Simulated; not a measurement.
# MoTe₂: single-point calculation

The run: single-point calculation of MoTe₂ (P6₃/mmc, 6 atoms in the cell). Method and program: DFT, r2SCAN, plane waves, PAW, no spin polarisation.

The structure derives from an entry of the Crystallography Open Database. Figures and captions count atoms from 1; the log counts them from 0 in places.

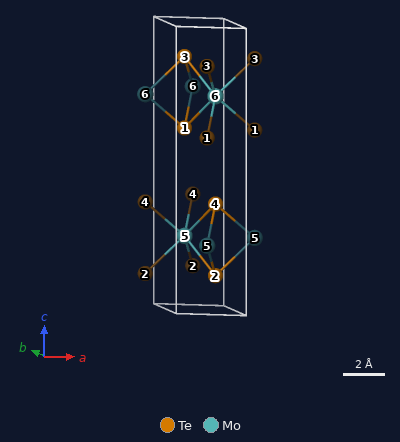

The input geometry (ball-and-stick view of the cell of the calculation, seen slightly off an axis; neighbours outside the cell are drawn fainter; atoms are numbered from 1 in the order of the input).

### Summary

| quantity | value |
| --- | --- |
| outcome | converged |
| space group (tolerance 0.01 Å) | P6₃/mmc (194) |
| electrons treated | 92 |
| free energy | −37916.2953 eV |
| Fermi energy | 11.994 eV |
| gap on the k-point mesh | 0.95 eV |
| pressure | 0.70 GPa |
| largest force (length of the vector) | under 0.001 eV/Å |
| hardware | 2 threads of Intel Xeon (Sapphire Rapids), 64 GiB of memory available, shared host |
| wall time | 15 s (CPU time 29 s) |
| peak memory | 1 GiB |

### Remarks

Settings chosen away from the usual ones: kpoints.mp_grid.grid set to [15, 15, 2] (from [12, 12, 2]).

### The input
```yaml
crystal:
  lattice:
    - [3.55139909, 0.0, 0.0]
    - [-1.775699545, 3.0756018309, 0.0]
    - [0.0, 0.0, 14.3823103438]
  atoms:
    - { symbol: Te, position: [0.3333333333, 0.6666666667, 0.6254479818] }
    - { symbol: Te, position: [0.6666666667, 0.3333333333, 0.1254479818] }
    - { symbol: Te, position: [0.3333333333, 0.6666666667, 0.8745520182] }
    - { symbol: Te, position: [0.6666666667, 0.3333333333, 0.3745520182] }
    - { symbol: Mo, position: [0.3333333333, 0.6666666667, 0.25] }
    - { symbol: Mo, position: [0.6666666667, 0.3333333333, 0.75] }
basis:
  ecutwfc: 500
kpoints:
  mp_grid: { grid: [15, 15, 2] }
hamiltonian:
  xc: r2scan
scf:
  occupations: { method: gaussian, width: 0.02 }
output:
  forces: true
  eigenvalues: true
  stress: true
```

Launch command:
```bash
dft run input.yaml --threads 2 --pin off --max-ram 5120MiB --backend cpu --events-out ev --progress --plain --runs-dir out
```

### What the program printed
```
Engine: dft, x86_64-unknown-linux-gnu
Pseudopotentials: kind: paw
Pseudopotential: Te, paw, valence charge 16, recommended cutoff 500 eV (meta_gga), Te.paw
Pseudopotential: Mo, paw, valence charge 14, recommended cutoff 500 eV (meta_gga), Mo.paw
Functional definition: r2SCAN
  parameter k0 = 0.174
  parameter k1 = 0.065
  parameter a1 = 4.9479
  exchange = r2scan_x(k0 = k0, k1 = k1, a1 = a1)
  correlation = r2scan_c
Crystal: 6 atoms, lattice volume = 157.094 Å³
Basis set: ecut = 500 eV, 4049 PW (Γ), exchange–correlation on 108×108×432 points (64 copies of the dense FFT grid, shifted against one another)
Bands: 56, of which v1, the nominal top of the filled ones, is band 46 counted from 1 (45 counted from 0)
Symmetry: 24 space group operations
Space group: P63/mmc (ITA 194), of the structure as read, at distance tolerance 5.4e-5 Å
k-points: 54 of 450
Non-local potential: Te, projectors of the file, l = 0: 2, l = 1: 2, l = 2: 2, l = 3: 2
Non-local potential: Mo, projectors of the file, l = 0: 3, l = 1: 2, l = 2: 2, l = 3: 1
PAW form: soft (Blöchl's): semilocal exchange-correlation on the pseudo side does not see the compensation charge
PAW frozen core: Te, regenerated for the run's functional (the file was generated under x = pbe(κ = 0.804, μ = 0.2195149727645171), c = pbe(β = 0.06672455060314922))
PAW frozen core: Mo, regenerated for the run's functional (the file was generated under x = pbe(κ = 0.804, μ = 0.2195149727645171), c = pbe(β = 0.06672455060314922))
PAW one-centre angular grid: Te, 590 points (default); XC on 160 Gauss nodes
PAW one-centre angular grid: Mo, 590 points (default); XC on 160 Gauss nodes
Initial density: superposition of atomic densities (neutral atoms: chi_scale 0, normalization atom), corrected by the library's trained network
Initial wavefunctions: pseudopotential atomic-orbital guess
Functional: x = r2scan, c = r2scan; τ floored in thin density (d = 2e-4 eV/Å³)
SCF iter   1: F=—  HF=-37916.230443 eV  |F-HF|=—  |Δ(HF+E_count)|=         —  Δρ=8.04e-3  dr2=1.82e-1  dr2_τ=3.88e-2  ethr=1.77e-3  ⟨swp⟩=7.7  Hψ=11890  notcnv=0  defer=3
preconditioner: auto → Resta (q_TF=auto, 2.496 Å⁻¹)  ε∞=6.2  [insulator: Δε(μ)=0.933 eV  Ē_g=7.831 eV  σ=0.020 eV  W_gap=1.00  n_scr=52 (ndim 8)  ℏωp=17.8 eV  f_vac=0.037  D(μ)=0.00/eV (n_scr^D=0)  ε∞_Penn≈6.2]
SCF iter   2: F=—  HF=-37916.289125 eV  |F-HF|=—  |Δ(HF+E_count)|=   5.87e-2  Δρ=4.35e-3  dr2=3.75e-2  dr2_τ=1.03e-2  ethr=1.97e-4  ⟨swp⟩=3.0  Hψ=5102  notcnv=0  defer=157
SCF iter   3: F=—  HF=-37916.289972 eV  |F-HF|=—  |Δ(HF+E_count)|=   8.47e-4  Δρ=2.57e-3  dr2=3.95e-3  dr2_τ=2.63e-4  ethr=4.08e-5  ⟨swp⟩=2.7  Hψ=3659  notcnv=0  defer=49
automatic band count: iteration 3 solves 54 bands in place of 56: the levels show a gap, and the empty bands left out lie too high to hold charge; the band table lists the bands solved (type scf.n_extra_bands for more)
SCF iter   4: F=—  HF=-37916.295140 eV  |F-HF|=—  |Δ(HF+E_count)|=   5.17e-3  Δρ=2.52e-4  dr2=7.45e-5  dr2_τ=6.55e-6  ethr=4.29e-6  ⟨swp⟩=2.0  Hψ=4546  notcnv=0  defer=49
SCF iter   5: F=—  HF=-37916.295297 eV  |F-HF|=—  |Δ(HF+E_count)|=   1.57e-4  Δρ=6.70e-5  dr2=6.70e-6  dr2_τ=2.47e-7  ethr=8.10e-8  ⟨swp⟩=3.0  Hψ=5969  notcnv=0  defer=49
SCF iter   6: F=—  HF=-37916.295304 eV  |F-HF|=—  |Δ(HF+E_count)|=   6.79e-6  Δρ=1.63e-5  dr2=5.68e-7  dr2_τ=1.44e-8  ethr=7.29e-9  ⟨swp⟩=2.0  Hψ=3839  notcnv=0  defer=49
SCF iter   7: F=-37916.295304 eV  HF=-37916.295304 eV  |F-HF|=2.06e-8  |Δ(HF+E_count)|=   6.52e-7  Δρ=3.99e-6  dr2=2.17e-8  dr2_τ=1.37e-9  ethr=1.09e-10  ⟨swp⟩=7.9  Hψ=11794  notcnv=0
SCF 1 converged in 7 iterations: F = -37916.295304 eV  dr2 = 2.17e-8
  greatest PAW one-centre occupation: 0.997 electrons in one spin orbital (limit 2), on the Te atom at site 2 (counted from 0), in its partial waves of l = 2
SCF converged after 7 iterations
Free energy (F): -37916.295304 eV
Harris-Foulkes:  -37916.295304 eV  (|F-HF|=2.06e-8)
Internal energy: -37916.295304 eV  (E = F + TS)
E sigma→0 (E₀):  -37916.295304 eV
Fermi energy:    11.994455 eV
--- Per-component energies (eV) ---
  E_band       = -1291.993480
  E_kinetic    = 1604.797725
  E_local      = -8041.036028  (includes V_loc(G=0)·N_el)
  E_nonlocal   = -953.612251
  E_hartree    = 4427.111370
  E_xc         = -818.359606
  E_vxc        = -959.603424  (∫ρ·V_xc dr)
  E_paw        = -25182.350890  (= ΣΔE_a)
  E_vpaw       = -1857.770876  (= ΣTr[D̂ρ^β])
  E_aug_tail   = -0.000146  (compensation charges beyond the density's cutoff)
  E_vtau       = 61.007290  (kinetic-family band-sum trace: ∫τ·v_τ [+ j·A + Jᵃ·Aᵃ] dr)
  E_ewald      = -8953.542493
  E_core_change = 0.697015  (= ΣΔE_core)
  E_smearing   = -0.000000  (= −TS)
  E_closure    = 0.000000  (closes the sum)
  Σ components = -37916.295304   (vs F -37916.295304, Δ=0.00e0)
--- Forces (eV/Å), atoms counted from 1 ---
  atom   1  Te     0.00000000     0.00000000     0.00025746
  atom   2  Te     0.00000000    -0.00000000     0.00025746
  atom   3  Te     0.00000000     0.00000000    -0.00025746
  atom   4  Te     0.00000000    -0.00000000    -0.00025746
  atom   5  Mo     0.00000000     0.00000000     0.00000000
  atom   6  Mo    -0.00000000    -0.00000000     0.00000000
  max |Σ_I F_I| component: 4.63e-18 eV/Å
--- Stress (GPa, compression-positive) ---
        0.701254      -0.000000       0.000000
        0.000000       0.701254       0.000000
        0.000000       0.000000       0.691631
  P = ⅓ Tr σ = 0.6980 GPa (6.980 kbar)
--- Band table (eV; the first three rows and the last of 54) ---
  k-point 0: bands = ["-51.2491", "-51.2491", "-26.0294", "-26.0294", "-26.0292", "-26.0292", "-26.0107", "-26.0107", "-26.0105", "-26.0105", "-25.9553", "-25.9553", "-25.9546", "-25.9546", "-25.9415", "-25.9415", "-25.9408", "-25.9408", "-25.9273", "-25.9263", "-25.9165", "-25.9155", "-24.6576", "-24.6576", "-24.5299", "-24.5299", "-24.5299", "-24.5299", "-1.8550", "-1.6393", "-0.8795", "-0.5265", "5.6560", "6.6940", "8.6277", "9.5793", "9.5793", "9.5905", "9.5905", "10.3889", "10.3889", "10.4135", "10.4135", "10.6274", "10.9323", "11.5183", "14.5282", "14.5282", "14.6171", "14.6171", "14.7957", "14.7957", "14.9698", "14.9698"]
  k-point 1: bands = ["-51.2491", "-51.2491", "-26.0293", "-26.0293", "-26.0293", "-26.0293", "-26.0106", "-26.0106", "-26.0106", "-26.0106", "-25.9550", "-25.9550", "-25.9550", "-25.9550", "-25.9412", "-25.9412", "-25.9412", "-25.9412", "-25.9268", "-25.9268", "-25.9160", "-25.9160", "-24.6575", "-24.6575", "-24.5299", "-24.5299", "-24.5299", "-24.5299", "-1.7633", "-1.7633", "-0.6887", "-0.6887", "6.0782", "6.0782", "9.5491", "9.5491", "9.5848", "9.5848", "9.5848", "9.5848", "10.4012", "10.4012", "10.4012", "10.4012", "11.3874", "11.3874", "14.5599", "14.5599", "14.5599", "14.5599", "14.8953", "14.8953", "14.8953", "14.8953"]
  k-point 2: bands = ["-51.2487", "-51.2487", "-26.0287", "-26.0285", "-26.0283", "-26.0282", "-26.0117", "-26.0116", "-26.0097", "-26.0096", "-25.9558", "-25.9555", "-25.9550", "-25.9548", "-25.9431", "-25.9424", "-25.9416", "-25.9409", "-25.9269", "-25.9259", "-25.9160", "-25.9150", "-24.6538", "-24.6538", "-24.5361", "-24.5361", "-24.5309", "-24.5309", "-1.7908", "-1.5757", "-0.8336", "-0.4849", "5.7260", "6.7607", "8.5808", "9.4377", "9.4527", "9.6292", "9.6434", "10.0962", "10.2998", "10.3278", "10.4092", "10.6398", "11.1248", "11.4617", "14.2987", "14.3777", "14.5093", "14.5709", "14.6030", "14.6444", "14.6933", "14.8400"]
  k-point 53: bands = ["-51.2389", "-51.2389", "-26.0409", "-26.0409", "-26.0116", "-26.0116", "-25.9986", "-25.9986", "-25.9978", "-25.9978", "-25.9781", "-25.9781", "-25.9611", "-25.9611", "-25.9471", "-25.9471", "-25.9469", "-25.9469", "-25.9215", "-25.9215", "-25.9031", "-25.9031", "-24.6523", "-24.6523", "-24.5961", "-24.5961", "-24.5630", "-24.5630", "0.6246", "0.6246", "0.8908", "0.8908", "6.6669", "6.6669", "6.7839", "6.7839", "7.4398", "7.4398", "7.9354", "7.9354", "8.5857", "8.5857", "9.5026", "9.5026", "11.3814", "11.3814", "12.5484", "12.5484", "13.3939", "13.3939", "14.0379", "14.0379", "15.4550", "15.4550"]
```
